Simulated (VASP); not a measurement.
# CrSiTe3: the band gap up a ladder of functionals, part 2 of 6

Which functional reproduces the measured band gap of CrSiTe3, and what does it cost? The start is a computed cell from the Materials Project.

VASP 6.6.1, plane waves and PAW; the level of theory is named at each step.

Still holding for the runs below: The magnetic state follows from one typed start and may not be the lowest. Spin-orbit coupling is off here; with elements this heavy it splits and shifts levels by tenths of an eV or more.

So far, least gap on mesh and path (eV): step 2 (bands, level LDA, k 3×3×3) 0.459.

### 3. Bands with PBEsol, k 3×3×3

This step: PBEsol, spin-polarised from a ferromagnetic start; plane waves and PAW (Cr_pv, Si, Te) (VASP 6.6.1).

PBEsol restores the gradient expansion of exchange and is tuned for the cells of solids.

Input file INCAR:

```
SYSTEM = CrSiTe3
PREC = Accurate
ENCUT = 400
EDIFF = 1E-06
NELM = 100
ISMEAR = 0
SIGMA = 0.02
LREAL = .FALSE.
ALGO = Normal
GGA = PS
NBANDS = 67
ISPIN = 2
MAGMOM = 3 3 0 0 0 0 0 0 0 0
LASPH = .TRUE.
LMAXMIX = 4
LORBIT = 11
LWAVE = .FALSE.
LCHARG = .FALSE.
KPAR = 2
NCORE = 4
```

Input file POSCAR:

```
CrSiTe3
1.0
    3.4152614328      1.9718021076      7.2576780084
   -3.4152614328      1.9718021076      7.2576780084
    0.0000000000     -3.9436042152      7.2576780084
Cr Si Te
2 2 6
Direct
    0.6661873000      0.6661873000      0.6661873000
    0.3338127000      0.3338127000      0.3338127000
    0.0522024200      0.0522024200      0.0522024200
    0.9477975800      0.9477975800      0.9477975800
    0.7211835100      0.0776504400      0.4397477900
    0.4397477900      0.7211835100      0.0776504400
    0.0776504400      0.4397477900      0.7211835100
    0.9223495600      0.5602522100      0.2788164900
    0.5602522100      0.2788164900      0.9223495600
    0.2788164900      0.9223495600      0.5602522100
```

Input file KPOINTS:

```
Automatic mesh
0
Gamma
3 3 3
0 0 0
```

Input file KPOINTS_OPT:

```
Line mode
12
Line-mode
Reciprocal
  0.00000000   0.00000000   0.00000000 GAMMA
  0.50000000   0.00000000   0.00000000 L

  0.50000000   0.00000000   0.00000000 L
  0.50000000   0.21587515  -0.21587515 B1

  0.78412485   0.50000000   0.21587515 B
  0.50000000   0.50000000   0.50000000 Z

  0.50000000   0.50000000   0.50000000 Z
  0.00000000   0.00000000   0.00000000 GAMMA

  0.00000000   0.00000000   0.00000000 GAMMA
  0.35793758   0.00000000  -0.35793758 X

  0.64206242   0.35793758   0.00000000 Q
  0.50000000   0.50000000   0.00000000 F

  0.50000000   0.50000000   0.00000000 F
  0.64206242   0.64206242   0.21587515 P1

  0.64206242   0.64206242   0.21587515 P1
  0.50000000   0.50000000   0.50000000 Z

  0.50000000   0.00000000   0.00000000 L
  0.78412485   0.35793758   0.35793758 P
```

Potentials, in the order of the species: Cr_pv, Si and Te (PBE family, release 64).

Command:

```bash
$ mpirun -np 8 vasp_std
```

Output:

```text
[banner, memory and clock lines left out]
running    8 mpi-ranks, on    1 nodes
 distrk:  each k-point on    4 cores,    2 groups
 distr:  one band on    4 cores,    1 groups

 POSCAR found type information on POSCAR CrSiTe
 POSCAR found :  3 types and      10 ions
 [... a notice as in an earlier step ...]

 LDA part: xc-table for (Slater+PW92), standard interpolation
 POSCAR, INCAR and KPOINTS ok, starting setup
 FFT: planning ... GRIDC
 FFT: planning ... GRID_SOFT
 FFT: planning ... GRID
 WAVECAR not read
 entering main loop
       N       E                     dE             d eps       ncg     rms          rms(c)
DAV:   1     0.361441812213E+03    0.36144E+03   -0.25090E+04  1784   0.708E+02
DAV:   2    -0.284465029191E+02   -0.38989E+03   -0.36416E+03  1802   0.182E+02
DAV:   3    -0.562736071390E+02   -0.27827E+02   -0.27314E+02  1980   0.512E+01
DAV:   4    -0.569231888669E+02   -0.64958E+00   -0.64869E+00  1928   0.758E+00
DAV:   5    -0.569512867794E+02   -0.28098E-01   -0.28096E-01  2496   0.142E+00    0.214E+01
DAV:   6    -0.640681773410E+02   -0.71169E+01   -0.19612E+01  1866   0.312E+01    0.420E+01
DAV:   7    -0.541333204220E+02    0.99349E+01   -0.29303E+01  1928   0.400E+01    0.121E+01
DAV:   8    -0.542789305550E+02   -0.14561E+00   -0.24609E+00  1848   0.510E+00    0.597E+00
DAV:   9    -0.542049399193E+02    0.73991E-01   -0.39600E-01  1946   0.310E+00    0.225E+00
DAV:  10    -0.542249931886E+02   -0.20053E-01   -0.78122E-02  1984   0.806E-01    0.115E+00
DAV:  11    -0.542281411942E+02   -0.31480E-02   -0.68396E-03  2008   0.365E-01    0.497E-01
DAV:  12    -0.542300216603E+02   -0.18805E-02   -0.27059E-03  1941   0.252E-01    0.227E-01
DAV:  13    -0.542301905512E+02   -0.16889E-03   -0.56098E-04  2016   0.749E-02    0.129E-01
DAV:  14    -0.542302292258E+02   -0.38675E-04   -0.97761E-05  1914   0.422E-02    0.501E-02
DAV:  15    -0.542302487353E+02   -0.19510E-04   -0.36960E-05  1816   0.218E-02    0.186E-02
DAV:  16    -0.542302523925E+02   -0.36572E-05   -0.58794E-06  1869   0.768E-03    0.990E-03
DAV:  17    -0.542302542245E+02   -0.18320E-05   -0.15166E-06  1544   0.473E-03    0.584E-03
DAV:  18    -0.542302548827E+02   -0.65820E-06   -0.46574E-07  1336   0.203E-03
   1 F= -.54230255E+02 E0= -.54230255E+02  d E =-.232535E-72  mag=     6.0001
 Start KPOINTS_OPT (optional k-point list driver)
k-point batch [1-6\108]
       N       E                     dE             ncg
DAV:   1    -0.841026290319E+02   -0.17086E+04     1784
DAV:   2    -0.235262874895E+04   -0.22685E+04     1823
DAV:   3    -0.250252723759E+04   -0.14990E+03     1930
DAV:   4    -0.250587826102E+04   -0.33510E+01     1928
DAV:   5    -0.250604502069E+04   -0.16676E+00     2600
DAV:   6    -0.250604669864E+04   -0.16779E-02     1936
DAV:   7    -0.250604676218E+04   -0.63534E-04     2344
DAV:   8    -0.250604676277E+04   -0.59180E-06     1560
[...]
k-point batch [103-108\108]
       N       E                     dE             ncg
DAV:   1    -0.475567419928E+02   -0.69265E+04     1792
DAV:   2    -0.235278437683E+04   -0.23052E+04     1831
DAV:   3    -0.251288736322E+04   -0.16010E+03     1928
DAV:   4    -0.251660637867E+04   -0.37190E+01     1904
DAV:   5    -0.251679080440E+04   -0.18443E+00     2600
DAV:   6    -0.251679208567E+04   -0.12813E-02     1888
DAV:   7    -0.251679211846E+04   -0.32797E-04     2274
DAV:   8    -0.251679211879E+04   -0.32889E-06     1517
```

Wall time 3 min (8 MPI ranks of Intel Xeon 6975P-C (Granite Rapids), shared host); peak memory 2.5 GiB.

OUTCAR, selected parts (step 3):

```text
The static configuration has the point symmetry S_6 .

 Found      6 irreducible k-points:

   NELECT =      68.0000    total number of electrons

 E-fermi :   5.1633

 spin component 1
 k-point     1 :       0.0000    0.0000    0.0000
  band No.  band energies     occupation
    ...
     33       3.9378      1.00000
     34       4.0484      1.00000
     35       4.4951      1.00000
     36       4.9107      1.00000
     37       4.9107      1.00000
     38       5.9468      0.00000
     39       5.9468      0.00000
     40       6.5864      0.00000
     41       6.5864      0.00000
     42       7.2750      0.00000
    ...

 k-point     2 :       0.3333   -0.0000    0.0000
  band No.  band energies     occupation
    ...
     33       4.0630      1.00000
     34       4.1106      1.00000
     35       4.2433      1.00000
     36       4.3208      1.00000
     37       4.6221      1.00000
     38       5.7472      0.00000
     39       5.9868      0.00000
     40       6.1866      0.00000
     41       6.3097      0.00000
     42       7.5720      0.00000
    ...

 k-point     3 :       0.3333    0.3333    0.0000
  band No.  band energies     occupation
    ...
     33       3.9731      1.00000
     34       4.0160      1.00000
     35       4.2326      1.00000
     36       4.3353      1.00000
     37       4.5627      1.00000
     38       5.7754      0.00000
     39       5.9224      0.00000
     40       6.0491      0.00000
     41       6.3195      0.00000
     42       7.5557      0.00000
    ...

 k-point     4 :      -0.3333    0.3333    0.0000
  band No.  band energies     occupation
    ...
     33       4.0490      1.00000
     34       4.0609      1.00000
     35       4.1539      1.00000
     36       4.3241      1.00000
     37       4.4929      1.00000
     38       5.7474      0.00000
     39       6.0936      0.00000
     40       6.1419      0.00000
     41       6.6417      0.00000
     42       6.6888      0.00000
    ...

  Total       -3.6945632     -3.6945632     -3.7193267      0.0000001     -0.0000000     -0.0000000
  in kB      -20.1854042    -20.1854042    -20.3207010      0.0000006     -0.0000000     -0.0000000
  external PRESSURE =     -20.2305031 kB  Pullay stress =       0.0000000 kB

 POSITION                                       TOTAL-FORCE (eV/Angst)
 -----------------------------------------------------------------------------------
      0.00000      0.00000     14.50492        -0.000000      0.000000     -0.006515
      0.00000      0.00000      7.26812        -0.000000      0.000000      0.006515
      0.00000      0.00000      1.13661        -0.000000      0.000000      0.024591
      0.00000      0.00000     20.63643        -0.000000      0.000000     -0.024591
      2.19783     -0.15905      8.98923        -0.130045     -0.205435     -0.225411
     -0.96118      1.98290      8.98923         0.242935     -0.009905     -0.225411
     -1.23666     -1.82386      8.98923        -0.112889      0.215340     -0.225411
      1.23666      1.82386     12.78381         0.112889     -0.215340      0.225411
      0.96118     -1.98290     12.78381        -0.242935      0.009905      0.225411
     -2.19783      0.15905     12.78381         0.130045      0.205435      0.225411
 -----------------------------------------------------------------------------------
    total drift:                               -0.000000      0.000000      0.000000

  FREE ENERGIE OF THE ION-ELECTRON SYSTEM (eV)
  ---------------------------------------------------
  free  energy   TOTEN  =       -54.2302548827 eV

  energy  without entropy=      -54.2302548827  energy(sigma->0) =      -54.23025488

 total charge
# of ion       s       p       d       tot
------------------------------------------
    1        0.249   6.209   4.062  10.520
    2        0.249   6.209   4.062  10.520
    3        0.776   0.855   0.000   1.631
    4        0.776   0.855   0.000   1.631
    5        1.381   1.977   0.037   3.395
    6        1.381   1.977   0.037   3.395
    7        1.381   1.977   0.037   3.395
    8        1.381   1.977   0.037   3.395
    9        1.381   1.977   0.037   3.395
   10        1.381   1.977   0.037   3.395
--------------------------------------------------
tot         10.335  25.993   8.344  44.673

 magnetization (x)
# of ion       s       p       d       tot
------------------------------------------
    1        0.036   0.036   3.017   3.089
    2        0.036   0.036   3.017   3.089
    3        0.002   0.025   0.000   0.028
    4        0.002   0.025   0.000   0.028
    5       -0.002  -0.097   0.005  -0.093
    6       -0.002  -0.097   0.005  -0.093
    7       -0.002  -0.097   0.005  -0.093
    8       -0.002  -0.097   0.005  -0.093
    9       -0.002  -0.097   0.005  -0.093
   10       -0.002  -0.097   0.005  -0.093
--------------------------------------------------
tot          0.068  -0.459   6.064   5.673

[... 8 parts as in an earlier step ...]

[... 9 further parts left out ...]
```

The PAW data sets were made with PBE, which is usual practice but a small mismatch for other functionals. At this level the cell is under a tension of 2.0 GPa, so at these settings it is away from equilibrium.

This step gave:

| Item | Value |
| --- | --- |
| SCF cycles | 18 |
| free energy (TOTEN) | -54.2303 eV |
| Fermi energy | 5.163 eV |
| pressure | -2.023 GPa |
| least gap on mesh and path | 0.5169 eV |
| least direct gap on mesh and path | 0.7929 eV |
| conduction bottom at k | 0.6808, 0.5, 0.3192 |
| least direct gap at k | 0.5, 0.5, 0.5 |

Spin up. Electronic bands along the path, in eV, zero at the valence-band top; v1 is the highest filled band, c1 the lowest empty one:

| point | v4 | v3 | v2 | v1 | c1 | c2 | c3 | c4 |
| --- | --- | --- | --- | --- | --- | --- | --- | --- |
| Γ | -0.86 | -0.42 | 0.00 | 0.00 | 1.03 | 1.03 | 1.67 | 1.67 |
| L | -0.79 | -0.74 | -0.62 | -0.30 | 0.69 | 1.20 | 1.25 | 1.41 |
| B1 | -0.87 | -0.75 | -0.57 | -0.42 | 0.78 | 1.03 | 1.38 | 1.62 |
| jump to B | -0.87 | -0.75 | -0.57 | -0.42 | 0.78 | 1.03 | 1.38 | 1.62 |
| Z | -0.95 | -0.51 | -0.01 | -0.01 | 0.78 | 0.78 | 1.66 | 1.66 |
| Γ | -0.86 | -0.42 | 0.00 | 0.00 | 1.03 | 1.03 | 1.67 | 1.67 |
| X | -0.85 | -0.75 | -0.60 | -0.43 | 0.80 | 1.17 | 1.24 | 1.70 |
| jump to Q | -0.85 | -0.75 | -0.60 | -0.43 | 0.80 | 1.17 | 1.24 | 1.70 |
| F | -0.85 | -0.75 | -0.55 | -0.51 | 0.64 | 1.03 | 1.43 | 1.48 |
| P1 | -0.80 | -0.71 | -0.57 | -0.45 | 0.71 | 0.92 | 1.37 | 1.47 |
| Z | -0.95 | -0.51 | -0.01 | -0.01 | 0.78 | 0.78 | 1.66 | 1.66 |
| jump to L | -0.79 | -0.74 | -0.62 | -0.30 | 0.69 | 1.20 | 1.25 | 1.41 |
| P | -0.80 | -0.71 | -0.57 | -0.45 | 0.71 | 0.92 | 1.37 | 1.47 |

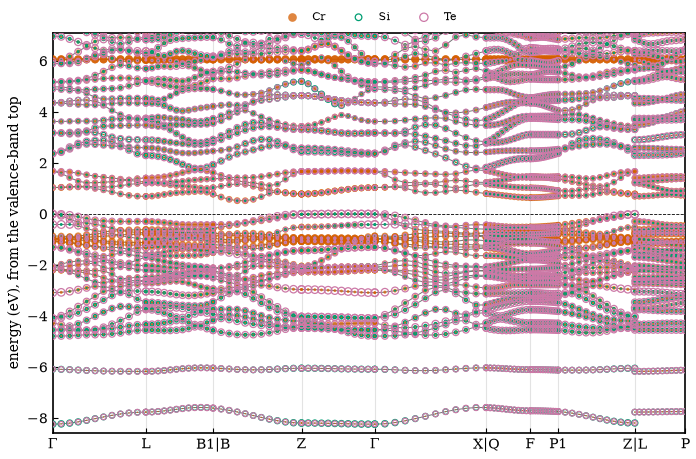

Electronic bands along the path; dots are coloured as in the legend, and their area grows with the weight.

Spin down. Electronic bands along the path, in eV, zero at the valence-band top; v1 is the highest filled band, c1 the lowest empty one:

| point | v4 | v3 | v2 | v1 | c1 | c2 | c3 | c4 |
| --- | --- | --- | --- | --- | --- | --- | --- | --- |
| Γ | -1.07 | -0.47 | -0.06 | -0.06 | 1.46 | 1.62 | 1.62 | 1.91 |
| L | -1.23 | -1.12 | -1.06 | -0.58 | 0.71 | 1.56 | 1.68 | 1.88 |
| B1 | -1.31 | -0.90 | -0.84 | -0.75 | 0.65 | 1.27 | 1.32 | 1.77 |
| jump to B | -1.31 | -0.90 | -0.84 | -0.75 | 0.65 | 1.27 | 1.32 | 1.77 |
| Z | -1.04 | -1.04 | -0.09 | -0.09 | 1.62 | 1.63 | 1.63 | 1.91 |
| Γ | -1.07 | -0.47 | -0.06 | -0.06 | 1.46 | 1.62 | 1.62 | 1.91 |
| X | -1.17 | -1.07 | -0.79 | -0.72 | 0.60 | 1.23 | 1.29 | 1.77 |
| jump to Q | -1.17 | -1.07 | -0.79 | -0.72 | 0.60 | 1.23 | 1.29 | 1.77 |
| F | -1.34 | -1.22 | -1.08 | -0.68 | 0.73 | 1.52 | 1.71 | 1.91 |
| P1 | -1.41 | -1.17 | -0.92 | -0.72 | 0.81 | 1.58 | 1.69 | 1.88 |
| Z | -1.04 | -1.04 | -0.09 | -0.09 | 1.62 | 1.63 | 1.63 | 1.91 |
| jump to L | -1.23 | -1.12 | -1.06 | -0.58 | 0.71 | 1.56 | 1.68 | 1.88 |
| P | -1.41 | -1.17 | -0.92 | -0.72 | 0.81 | 1.58 | 1.69 | 1.88 |

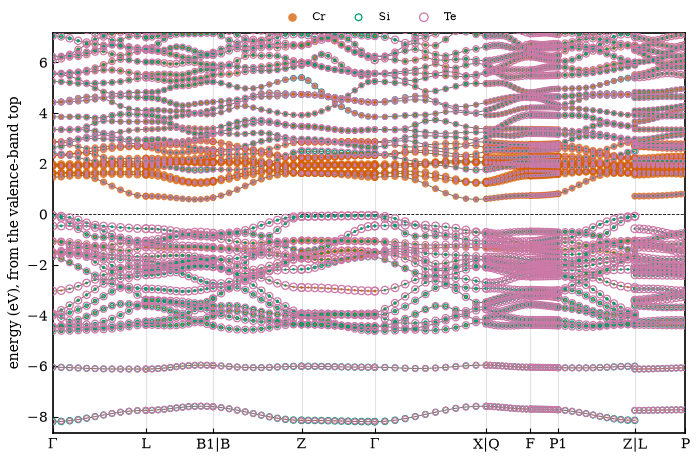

Electronic bands along the path; dots are coloured as in the legend, and their area grows with the weight.

Spin moment in the PAW sphere by atom:

| atom | spin moment in the PAW sphere (μB) |
| --- | --- |
| Cr1 | 3.09 |
| Cr2 | 3.09 |
| Si3 | 0.03 |
| Si4 | 0.03 |
| Te5 | -0.09 |
| Te6 | -0.09 |
| Te7 | -0.09 |
| Te8 | -0.09 |
| Te9 | -0.09 |
| Te10 | -0.09 |

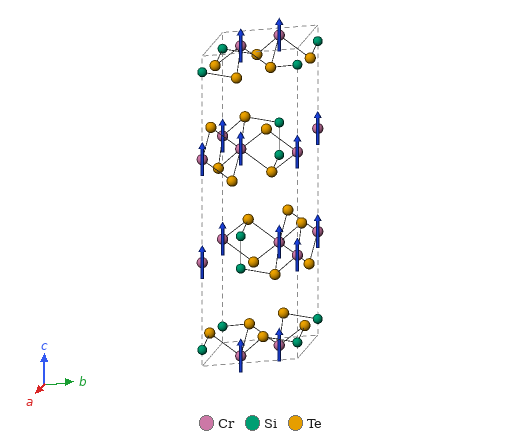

Spin moment in the PAW sphere as arrows, the longest 3.09 μB. Up and down stand for the sign. Arrows give size and sign along the axis of quantisation, drawn up and down the page. Bonds to atoms that aren't drawn are left out. Some periodic images of atoms are drawn too.

Force by atom:

| atom | x (eV/Å) | y (eV/Å) | z (eV/Å) | size |
| --- | --- | --- | --- | --- |
| Cr1 | 0.000 | 0.000 | -0.007 | 0.007 |
| Cr2 | 0.000 | 0.000 | 0.007 | 0.007 |
| Si3 | 0.000 | 0.000 | 0.025 | 0.025 |
| Si4 | 0.000 | 0.000 | -0.025 | 0.025 |
| Te5 | -0.130 | -0.205 | -0.225 | 0.332 |
| Te6 | 0.243 | -0.010 | -0.225 | 0.332 |
| Te7 | -0.113 | 0.215 | -0.225 | 0.332 |
| Te8 | 0.113 | -0.215 | 0.225 | 0.332 |
| Te9 | -0.243 | 0.010 | 0.225 | 0.332 |
| Te10 | 0.130 | 0.205 | 0.225 | 0.332 |

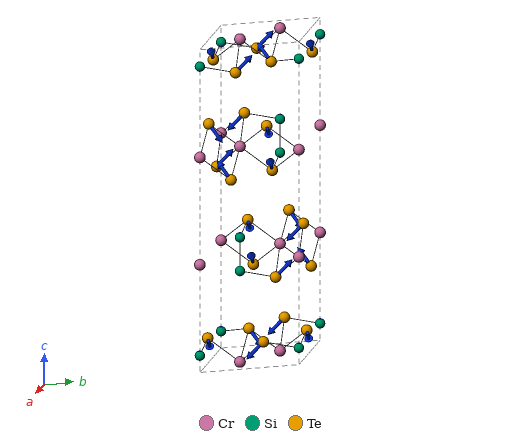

Force as arrows, the longest 0.332 eV/Å. Bonds to atoms that aren't drawn are left out. Some periodic images of atoms are drawn too.

The gap is 0.52 eV, indirect. Against LDA that is +0.06 eV; the cost is about the same.

(Continued in part 3 of 6.)

[Lines on the potential files, build, host, timing and source positions are cut from VASP's logs without a mark.]

[Logs are printed without paths, hosts, clocks, repeated set-up lines and the standing remarks that a program may print on its own settings, such as how far it seeks lower states.]

[Hosts, paths, dates, database ids (printed as entryN), source tags and the programs' standing remarks are cut or masked in the printed files.]

[A measured line is paired with the nearest computed mode of its activity, which favours agreement.]

[In band tables of VASP the shares of atoms and orbitals are scaled to a sum of 1 inside the atoms' spheres.]
